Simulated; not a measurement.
La$_{2}$NiO$_{4}$: single-point calculation (part 1 of 2)

La$_{2}$NiO$_{4}$ (Imm2, 7 atoms in the cell), computed with DFT PBE, scalar-relativistic, plane waves, PAW, spin-polarised.

The structure derives from an entry of the Crystallography Open Database. It belongs to a series of runs on one base structure; here: atom 4 (O) moved 0.12 A along y. Figures and captions count atoms from 1; the log counts them from 0 in places.

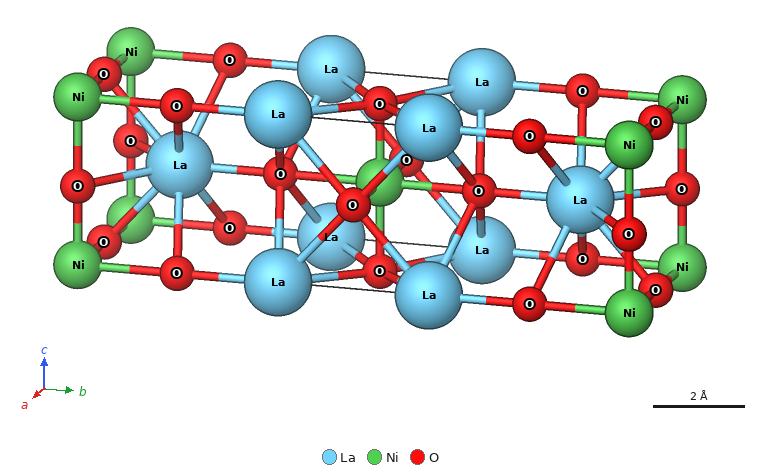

The structure (ball-and-stick view of the cell 2 times as large as that of the calculation, set on its symmetry axes, seen slightly off an axis).

### Input
```yaml
crystal:
  lattice:
    - [-1.9256508718, 1.9256508718, 6.3936282845]
    - [1.9256508718, -1.9256508718, 6.3936282845]
    - [1.9256508718, 1.9256508718, -6.3936282845]
  atoms:
    - { symbol: La, position: [0.363232154, 0.363232154, 0.0] }
    - { symbol: La, position: [0.636767846, 0.636767846, 0.0] }
    - { symbol: Ni, position: [0.0, 0.0, 0.0], spin: 1.06 }
    - { symbol: O, position: [0.5311582961, 0.0, 0.5311582961] }
    - { symbol: O, position: [0.0, 0.5, 0.5] }
    - { symbol: O, position: [0.1803376354, 0.1803376354, 0.0] }
    - { symbol: O, position: [0.8196623646, 0.8196623646, 0.0] }
basis:
  ecutwfc: 420
  ecutrho_ratio: 4
kpoints:
  mp_grid: { grid: [10, 10, 10] }
hamiltonian:
  xc: pbe
scf:
  occupations: { method: gaussian, width: 0.05 }
  lower_state_search: "off"
output:
  forces: true
  stress: true
  eigenvalues: true
  populations: true
  write_density: true
  write_potential: true
  elf: true
  volumetric_format: npy
magnetization:
  spin_polarized: true
checkpoint:
  read: start.run
  write: ck
  compress: false
  write_wavefunctions: false
  write_every: 100000
```

Run as:
```bash
dft run input.yaml --threads 4 --pin off --max-ram 8192MiB --backend cpu --events-out ev --progress --plain --runs-dir out
```

### What the program printed
```
Warning: checkpoint.read: the run can stay near the saved state's solution: 1 site(s) moved relative to the saved geometry (max |Δs| = 3.116e-2 fractional); the SCF starts from the saved state under `checkpoint.density_extrapolation: transplant`, in force with no word given. A run without `checkpoint.read` takes nothing of the state. A lower free energy from it at the same positions (and U, V and field ramp, if any), with starting moments typed, shows a solution that this start missed, and an equal or higher one rules none out (checkpoint.read, Limitations, in the input reference)
Warning: checkpoint.read: basis.fft_grid_basis: the saved state records [[1, 0, 1], [0, 1, 1], [0, 0, 1]]; without it this run's FFT boxes would lie on [[1, -1, 0], [0, 1, 0], [1, 0, 1]]; this run lays them on the saved basis, on which the saved density and orbitals are stored
La: projections on atomic orbitals take those of the free atom [Kr 4d10] 4f0 5s2 5p6 5d1 6s2, of charge +0.00 (hamiltonian.pseudopotentials.projection_atoms); the dataset's partial waves leave at most 1.9e-5 of an orbital's norm unspanned inside its sphere
Engine: dft, x86_64-unknown-linux-gnu
Pseudopotentials: kind: paw
Pseudopotential: La, paw, valence charge 11, recommended cutoff 420 eV (normal), La.paw
Pseudopotential: Ni, paw, valence charge 18, recommended cutoff 420 eV (normal), Ni.paw
Pseudopotential: O, paw, valence charge 6, recommended cutoff 420 eV (normal), O.paw
Functional definition: PBE
  parameter kappa = 0.804
  parameter beta = 0.06672455060314922
  exchange = pbe_x(kappa = kappa, mu = beta*pi^2/3)
  correlation = pbe_c(beta = beta)
Crystal: 7 atoms, lattice volume = 94.834 Å³
Basis set: ecut = 420 eV, 1865 PW (Γ), FFT grids on a1+a3, a2+a3, a3, exchange–correlation on 54×54×96 points (8 copies of the dense FFT grid, shifted against one another)
Bands: 40, of which v1, the nominal top of the filled ones, is band 32 counted from 1 (31 counted from 0)
Symmetry: 4 space group operations
Space group: Imm2 (ITA 44), of the structure as read, at distance tolerance 4.6e-5 Å
Magnetic group: BNS 44.229 (UNI 327), of the structure as read, at distance tolerance 4.6e-5 Å
k-points: 171 of 1000 (time reversal used)
Non-local potential: La, projectors of the file, l = 0: 3, l = 1: 2, l = 2: 2, l = 3: 3
Non-local potential: Ni, projectors of the file, l = 0: 3, l = 1: 2, l = 2: 3, l = 3: 1
Non-local potential: O, projectors of the file, l = 0: 2, l = 1: 2, l = 2: 1
PAW form: soft (Blöchl's): semilocal exchange-correlation on the pseudo side does not see the compensation charge
PAW one-centre angular grid: La, 590 points (default); XC on 64 Gauss nodes
PAW one-centre angular grid: Ni, 590 points (default); XC on 64 Gauss nodes
PAW one-centre angular grid: O, 110 points (default); XC on 64 Gauss nodes
Initial density: read from a saved state, or passed on in memory by an earlier SCF of this step, an earlier step, the calling program or the single point that the run made first, carried with its atoms to this geometry
Starting moments: Σ|m| = 1.06 μB on 1 of 7 sites; this step starts from the density that it was given
Initial wavefunctions: pseudopotential atomic-orbital guess
Functional: x = pbe(κ = 0.804, μ = 0.2195149727645171), c = pbe(β = 0.06672455060314922)
iter 1 solved again at ethr=1.10e-5 eV; its pass at ethr=3.10e-3 eV (dr2=7.03e-3 eV) is discarded
SCF iter   1: F=—  HF=-20617.613514 eV  |F-HF|=—  |Δ(HF+E_count)|=         —  Δρ=4.37e-3 (↑3.11e-3 ↓4.37e-3)  dr2=6.92e-3  dr2_m=2.41e-3  M=1.221 μB ∫|m|=1.270 μB  β_m=0.30  ethr=1.10e-5  ⟨swp⟩=3.0  Hψ=79248  notcnv=0
preconditioner: auto → Kerker (q_TF=auto, 2.555 Å⁻¹)  [metal: Δε(μ)=0.005 eV  Ē_g=10.887 eV  σ=0.050 eV  W_gap=0.06  n_scr=32 (ndim 8)  ℏωp=27.5 eV  f_vac=0.003  D(μ)=3.35/eV (n_scr^D=32)]
spin=Collinear: Kerker preconditioning applied to the charge; magnetization (m = ρ↑ − ρ↓) channel mixes plain (no charge-response kernel on spin).
SCF iter   2: F=—  HF=-20617.615311 eV  |F-HF|=—  |Δ(HF+E_count)|=   1.80e-3  Δρ=3.22e-3 (↑2.35e-3 ↓3.22e-3)  dr2=3.73e-3  dr2_m=1.77e-3  M=1.215 μB ∫|m|=1.263 μB  β_m=0.65  ethr=1.08e-5  ⟨swp⟩=1.0  Hψ=13680  notcnv=0
SCF iter   3: F=—  HF=-20617.618139 eV  |F-HF|=—  |Δ(HF+E_count)|=   2.83e-3  Δρ=1.34e-3 (↑1.34e-3 ↓6.28e-4)  dr2=6.23e-4  dr2_m=6.88e-4  M=1.189 μB ∫|m|=1.237 μB  β_m=0.79  ethr=5.83e-6  ⟨swp⟩=2.0  Hψ=24705  notcnv=0
SCF iter   4: F=—  HF=-20617.618809 eV  |F-HF|=—  |Δ(HF+E_count)|=   6.71e-4  Δρ=2.76e-3 (↑1.02e-3 ↓2.76e-3)  dr2=3.05e-3  dr2_m=2.67e-3  M=1.152 μB ∫|m|=1.199 μB  β_m=0.89  ethr=9.73e-7  ⟨swp⟩=2.1  Hψ=25189  notcnv=0  defer=5  recentre
SCF iter   5: F=—  HF=-20617.618718 eV  |F-HF|=—  |Δ(HF+E_count)|=   9.18e-5  Δρ=2.29e-3 (↑1.16e-3 ↓2.29e-3)  dr2=1.43e-3  dr2_m=2.36e-3  M=1.144 μB ∫|m|=1.191 μB  β_m=0.95  ethr=9.73e-7  ⟨swp⟩=2.0  Hψ=17108  notcnv=0  defer=5
SCF iter   6: F=—  HF=-20617.618965 eV  |F-HF|=—  |Δ(HF+E_count)|=   2.48e-4  Δρ=2.80e-3 (↑1.10e-3 ↓2.80e-3)  dr2=2.91e-3  dr2_m=2.87e-3  M=1.141 μB ∫|m|=1.188 μB  β_m=0.21  ethr=9.73e-7  ⟨swp⟩=2.0  Hψ=15316  notcnv=0  defer=5
SCF iter   7: F=—  HF=-20617.618674 eV  |F-HF|=—  |Δ(HF+E_count)|=   2.92e-4  Δρ=1.64e-3 (↑1.41e-3 ↓1.64e-3)  dr2=2.56e-4  dr2_m=1.91e-3  M=1.138 μB ∫|m|=1.185 μB  β_m=0.67  ethr=9.73e-7  ⟨swp⟩=2.0  Hψ=24944  notcnv=0  defer=5
SCF iter   8: F=—  HF=-20617.619489 eV  |F-HF|=—  |Δ(HF+E_count)|=   8.16e-4  Δρ=2.19e-3 (↑1.22e-3 ↓2.19e-3)  dr2=1.06e-3  dr2_m=2.36e-3  M=1.100 μB ∫|m|=1.147 μB  β_m=0.39  ethr=4.00e-7  ⟨swp⟩=2.1  Hψ=24982  notcnv=0  defer=5
SCF iter   9: F=—  HF=-20617.618808 eV  |F-HF|=—  |Δ(HF+E_count)|=   6.81e-4  Δρ=1.63e-3 (↑1.51e-3 ↓1.63e-3)  dr2=2.57e-4  dr2_m=2.02e-3  M=1.131 μB ∫|m|=1.178 μB  β_m=0.96  ethr=4.00e-7  ⟨swp⟩=2.0  Hψ=25053  notcnv=0  defer=6
SCF iter  10: F=—  HF=-20617.620034 eV  |F-HF|=—  |Δ(HF+E_count)|=   1.23e-3  Δρ=2.12e-3 (↑1.68e-3 ↓2.12e-3)  dr2=1.16e-3  dr2_m=2.62e-3  M=1.078 μB ∫|m|=1.124 μB  β_m=0.98  ethr=4.00e-7  ⟨swp⟩=2.2  Hψ=24935  notcnv=0  defer=6
SCF iter  11: F=—  HF=-20617.620707 eV  |F-HF|=—  |Δ(HF+E_count)|=   6.73e-4  Δρ=2.21e-3 (↑1.76e-3 ↓2.21e-3)  dr2=7.37e-4  dr2_m=2.83e-3  M=1.041 μB ∫|m|=1.086 μB  β_m=0.20  ethr=4.00e-7  ⟨swp⟩=2.1  Hψ=24761  notcnv=0  defer=6
SCF iter  12: F=—  HF=-20617.621313 eV  |F-HF|=—  |Δ(HF+E_count)|=   6.06e-4  Δρ=1.91e-3 (↑1.70e-3 ↓1.91e-3)  dr2=2.90e-4  dr2_m=2.57e-3  M=1.008 μB ∫|m|=1.053 μB  β_m=0.57  ethr=4.00e-7  ⟨swp⟩=2.2  Hψ=24676  notcnv=0  defer=7
SCF iter  13: F=—  HF=-20617.621212 eV  |F-HF|=—  |Δ(HF+E_count)|=   1.00e-4  Δρ=2.13e-3 (↑1.48e-3 ↓2.13e-3)  dr2=6.06e-4  dr2_m=2.71e-3  M=1.012 μB ∫|m|=1.056 μB  β_m=0.08  ethr=4.00e-7  ⟨swp⟩=2.0  Hψ=24406  notcnv=0  defer=7
SCF iter  14: F=—  HF=-20617.620799 eV  |F-HF|=—  |Δ(HF+E_count)|=   4.13e-4  Δρ=1.36e-3 (↑1.36e-3 ↓1.31e-3)  dr2=2.08e-4  dr2_m=1.40e-3  M=1.040 μB ∫|m|=1.085 μB  β_m=0.89  ethr=4.00e-7  ⟨swp⟩=2.0  Hψ=23952  notcnv=0  defer=7
SCF iter  15: F=—  HF=-20617.619449 eV  |F-HF|=—  |Δ(HF+E_count)|=   1.35e-3  Δρ=2.52e-3 (↑1.30e-3 ↓2.52e-3)  dr2=1.68e-3  dr2_m=2.90e-3  M=1.104 μB ∫|m|=1.150 μB  β_m=0.95  ethr=3.24e-7  ⟨swp⟩=3.1  Hψ=26744  notcnv=0  defer=11  recentre
SCF iter  16: F=—  HF=-20617.620916 eV  |F-HF|=—  |Δ(HF+E_count)|=   1.47e-3  Δρ=2.47e-3 (↑1.25e-3 ↓2.47e-3)  dr2=1.87e-3  dr2_m=2.71e-3  M=1.037 μB ∫|m|=1.082 μB  β_m=0.01  ethr=3.24e-7  ⟨swp⟩=2.6  Hψ=24861  notcnv=0  defer=7
SCF iter  17: F=—  HF=-20617.620926 eV  |F-HF|=—  |Δ(HF+E_count)|=   1.07e-5  Δρ=1.41e-3 (↑1.41e-3 ↓1.09e-3)  dr2=3.91e-4  dr2_m=1.19e-3  M=1.035 μB ∫|m|=1.079 μB  β_m=0.03  ethr=3.24e-7  ⟨swp⟩=2.7  Hψ=24806  notcnv=0  defer=7
SCF iter  18: F=—  HF=-20617.621299 eV  |F-HF|=—  |Δ(HF+E_count)|=   3.72e-4  Δρ=1.62e-3 (↑1.37e-3 ↓1.62e-3)  dr2=7.98e-4  dr2_m=1.48e-3  M=1.004 μB ∫|m|=1.048 μB  β_m=0.12  ethr=3.24e-7  ⟨swp⟩=2.0  Hψ=24493  notcnv=0  defer=7
SCF iter  19: F=—  HF=-20617.624323 eV  |F-HF|=—  |Δ(HF+E_count)|=   3.02e-3  Δρ=1.78e-3 (↑1.30e-3 ↓1.78e-3)  dr2=1.82e-3  dr2_m=1.29e-3  M=0.867 μB ∫|m|=0.906 μB  β_m=0.22  ethr=3.24e-7  ⟨swp⟩=3.4  Hψ=32399  notcnv=0  defer=9
SCF iter  20: F=—  HF=-20617.624893 eV  |F-HF|=—  |Δ(HF+E_count)|=   5.70e-4  Δρ=8.65e-4 (↑8.65e-4 ↓7.70e-4)  dr2=5.28e-4  dr2_m=6.43e-5  M=0.863 μB ∫|m|=0.903 μB  β_m=0.61  ethr=3.24e-7  ⟨swp⟩=2.3  Hψ=26161  notcnv=0  defer=34
SCF iter  21: F=—  HF=-20617.620880 eV  |F-HF|=—  |Δ(HF+E_count)|=   4.01e-3  Δρ=4.49e-3 (↑2.96e-3 ↓4.49e-3)  dr2=3.82e-3  dr2_m=1.05e-2  M=0.764 μB ∫|m|=0.796 μB  β_m=0.71  ethr=3.24e-7  ⟨swp⟩=3.4  Hψ=31617  notcnv=0  defer=34  recentre
SCF iter  22: F=—  HF=-20617.622821 eV  |F-HF|=—  |Δ(HF+E_count)|=   1.94e-3  Δρ=2.08e-3 (↑1.59e-3 ↓2.08e-3)  dr2=3.80e-4  dr2_m=2.73e-3  M=0.944 μB ∫|m|=0.987 μB  β_m=0.62  ethr=3.24e-7  ⟨swp⟩=3.7  Hψ=37515  notcnv=0  defer=36
SCF iter  23: F=—  HF=-20617.624360 eV  |F-HF|=—  |Δ(HF+E_count)|=   1.54e-3  Δρ=1.47e-3 (↑9.90e-4 ↓1.47e-3)  dr2=2.60e-4  dr2_m=1.25e-3  M=0.890 μB ∫|m|=0.932 μB  β_m=0.69  ethr=3.24e-7  ⟨swp⟩=2.5  Hψ=25952  notcnv=0  defer=28
SCF iter  24: F=—  HF=-20617.624873 eV  |F-HF|=—  |Δ(HF+E_count)|=   5.12e-4  Δρ=4.12e-4 (↑3.05e-4 ↓4.12e-4)  dr2=2.00e-5  dr2_m=9.48e-5  M=0.846 μB ∫|m|=0.885 μB  β_m=0.65  ethr=3.24e-7  ⟨swp⟩=2.7  Hψ=24666  notcnv=0  defer=28
SCF iter  25: F=—  HF=-20617.624911 eV  |F-HF|=—  |Δ(HF+E_count)|=   3.84e-5  Δρ=4.81e-5 (↑3.79e-5 ↓4.81e-5)  dr2=4.04e-6  dr2_m=6.08e-7  M=0.855 μB ∫|m|=0.894 μB  β_m=0.75  ethr=3.13e-8  ⟨swp⟩=2.3  Hψ=24121  notcnv=0  defer=32
SCF iter  26: F=—  HF=-20617.624910 eV  |F-HF|=—  |Δ(HF+E_count)|=   5.09e-7  Δρ=3.91e-5 (↑2.45e-5 ↓3.91e-5)  dr2=1.16e-6  dr2_m=5.38e-7  M=0.855 μB ∫|m|=0.894 μB  β_m=0.69  ethr=6.32e-9  ⟨swp⟩=2.0  Hψ=18090  notcnv=0  defer=32
SCF iter  27: F=—  HF=-20617.624910 eV  |F-HF|=—  |Δ(HF+E_count)|=   7.35e-8  Δρ=1.92e-5 (↑8.21e-6 ↓1.92e-5)  dr2=4.88e-7  dr2_m=1.31e-7  M=0.856 μB ∫|m|=0.895 μB  β_m=0.70  ethr=1.81e-9  ⟨swp⟩=2.0  Hψ=23461  notcnv=0  defer=32
SCF iter  28: F=—  HF=-20617.624910 eV  |F-HF|=—  |Δ(HF+E_count)|=   1.83e-8  Δρ=6.58e-6 (↑6.58e-6 ↓5.97e-6)  dr2=1.67e-7  dr2_m=2.32e-9  M=0.856 μB ∫|m|=0.895 μB  β_m=0.66  ethr=7.62e-10  ⟨swp⟩=2.5  Hψ=23691  notcnv=0  defer=32
SCF iter  29: F=—  HF=-20617.624910 eV  |F-HF|=—  |Δ(HF+E_count)|=   9.23e-8  Δρ=1.58e-5 (↑1.10e-5 ↓1.58e-5)  dr2=4.17e-8  dr2_m=1.42e-7  M=0.855 μB ∫|m|=0.894 μB  β_m=0.81  ethr=1.56e-10  ⟨swp⟩=13.0  Hψ=106218  notcnv=0
SCF iter  30: F=-20617.624910 eV  HF=-20617.624910 eV  |F-HF|=3.04e-9  |Δ(HF+E_count)|=   5.85e-8  Δρ=2.95e-6 (↑8.58e-7 ↓2.95e-6)  dr2=5.62e-9  dr2_m=2.65e-9  M=0.856 μB ∫|m|=0.895 μB  ethr=6.51e-11  ⟨swp⟩=9.5  Hψ=97235  notcnv=0
SCF 1 converged in 30 iterations: F = -20617.624910 eV  dr2 = 5.62e-9
  greatest PAW one-centre occupation: 1.002 electrons in one spin orbital (limit 2), on the Ni atom at site 2 (counted from 0), in its partial waves of l = 1
```

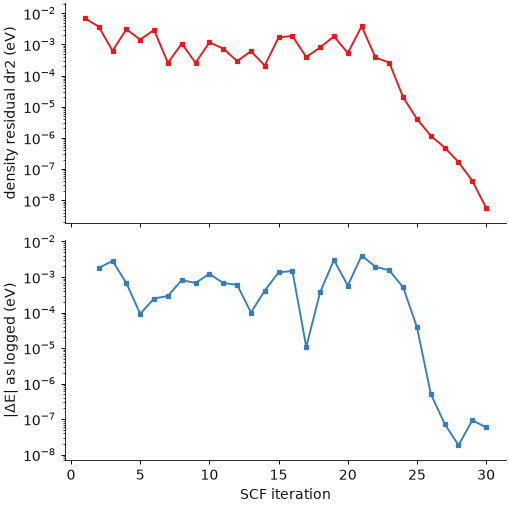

Convergence of the self-consistent field: density residual dr2 and size of the energy change against the SCF iteration. The residual saws up and down around 8 × 10⁻⁴ from about step 2 to 23 before it settles.

The PBE single point behind this (7 atoms in its input) needed 38 s on 4 threads of AMD EPYC 9R45 (Zen 5), with a peak memory of 1.2 GiB. The host was shared, so the time is rough. The program was a development build.
